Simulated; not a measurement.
# H: scans of the energy surface

This session takes H and sets out to break the symmetry and see whether a relaxation comes back.

Program: an electronic-structure code. Level of theory: DFT PBE, scalar-relativistic, plane waves, PAW. These are calculated values, not measurements.

3 further runs of the same task are left out: 2 that didn't finish, 1 set aside as unsound or not needed.

**1. The structure to begin with**

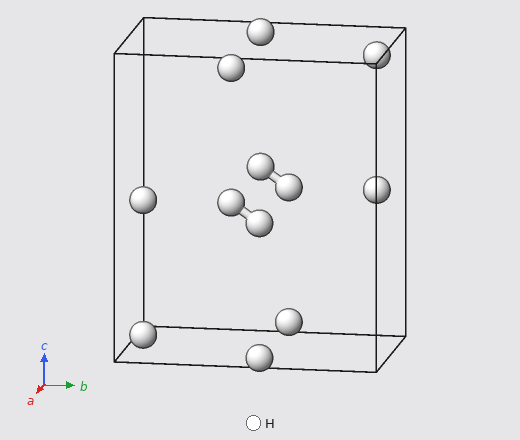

The starting structure, seen slightly off an axis (hydrogen white). The cell drawn here is the conventional one.

Structure file:

```
H
1.0
     1.77299   -2.85123    0.00000
     1.77299    2.85123    0.00000
     0.00000    0.00000    6.77555
H
4
Direct
  0.55394 0.44606 0.96828
  0.44606 0.55394 0.03172
  0.44606 0.55394 0.46828
  0.55394 0.44606 0.53172
```

It goes back to an entry of the Materials Project, which need not be the stable form.

This cell was relaxed beforehand with the same method: volume 17.13 Å³/atom, gap on the mesh 8.81 eV.

**2. The reference cell**

The reference gives a free energy of -63.5188 eV, pressure 0.04 GPa, largest force 0.002 eV/Å and gap on the mesh 8.81 eV. It was computed beforehand with the settings of the runs below.

**3. Breaking the symmetry**

All atoms moved at random, sigma 0.15 Å a component, cell strained at random, sigma 0.1. Displacements in the unstrained cell, with the mean shift removed:

| atom | ux (Å) | uy (Å) | uz (Å) |
| --- | --- | --- | --- |
| H1 | -0.056 | -0.092 | 0.153 |
| H2 | 0.193 | 0.144 | -0.091 |
| H3 | 0.148 | 0.246 | -0.151 |
| H4 | -0.284 | -0.298 | 0.089 |

Strain (xx, yy, zz, yz, xz, xy; engineering shear): (0.0288, -0.0404, 0.0626, 0.0935, 0.0433, -0.2148).

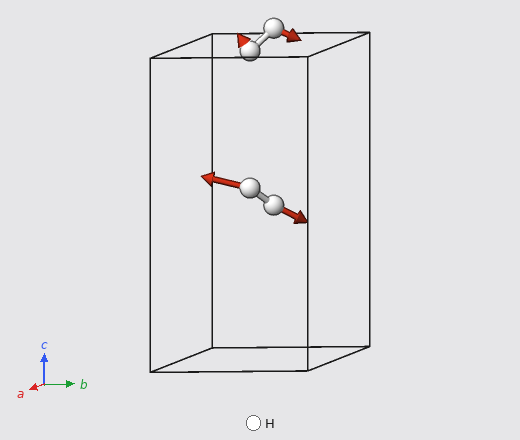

The displacements as arrows, enlarged. Each atom of the cell is drawn once.

**4. Single point of the disturbed structure**

Contents of input.yaml:

```yaml
crystal:
  lattice:
    - [2.1302124497, -2.9264139114, -0.0949219366]
    - [1.5177577787, 2.5455687361, 0.1716173952]
    - [0.1465471842, 0.316696775, 7.1997020812]
  atoms:
    - { symbol: H, position: [0.554252998, 0.414030466, 0.9909265985] }
    - { symbol: H, position: [0.4751312497, 0.6335354481, 0.0182638407] }
    - { symbol: H, position: [0.4446309251, 0.6387093355, 0.4459857063] }
    - { symbol: H, position: [0.5259848272, 0.3137247504, 0.5448238545] }
basis:
  ecutwfc: 420
kpoints:
  mp_grid: { grid: [8, 8, 4] }
hamiltonian:
  xc: pbe
scf:
  occupations: { method: gaussian, width: 0.05 }
output:
  forces: true
  stress: true
  eigenvalues: true
```

The run is started by

```sh
dft run input.yaml --threads 1 --pin off --max-ram 2560MiB --backend cpu --events-out ev --progress --plain --runs-dir out
```

The program printed (excerpt; [...] marks lines left out):

```text
Warning: RAYON_NUM_THREADS=1 ignored (pool sized by the plan → 1); use --threads N
[...]
Pseudopotentials: kind: paw
Pseudopotential: H, paw, valence charge 1, recommended cutoff 420 eV (normal), H.paw
Functional definition: PBE
[...]
Crystal: 4 atoms, lattice volume = 70.820 Å³
Basis set: ecut = 420 eV, 1365 PW (Γ), exchange–correlation on 50×40×100 points (8 copies of the dense FFT grid, shifted against one another)
Bands: 6, of which v1, the nominal top of the filled ones, is band 2 counted from 1 (1 counted from 0)
Symmetry: 1 space group operations
Space group: P1 (ITA 1), of the structure as read, at distance tolerance 4.1e-5 Å
k-points: 132 of 256 (time reversal used)
[...]
SCF converged after 6 iterations
Free energy (F): -61.547935 eV
[...]
E sigma→0 (E₀):  -61.547935 eV
Fermi energy:    -4.248474 eV
[...]
--- Forces (eV/Å), atoms counted from 1 ---
  atom   1  H      0.52111550     2.39747118     0.71257518
  atom   2  H     -0.52076910    -2.39700810    -0.71597433
  atom   3  H     -1.02948891    -3.59960411     2.35988019
  atom   4  H      1.02914301     3.59914508    -2.35648483
[...]
--- Stress (GPa, compression-positive) ---
       -0.917644      -3.390250       1.226030
       -3.390250     -12.765303       3.970097
        1.226030       3.970097      -3.834522
  P = ⅓ Tr σ = -5.8392 GPa (-58.392 kbar)
--- Band table (eV; the first three rows and the last of 132) ---
  k-point 0: bands = ["-9.7835", "-8.6070", "-0.9305", "3.2486", "3.7268", "6.9517"]
[...]
```

It took 2.5 s on 1 thread of Intel Xeon 6975P-C (Granite Rapids), shared host; peak memory 0.42 GiB.

[end of part 1 of 3]
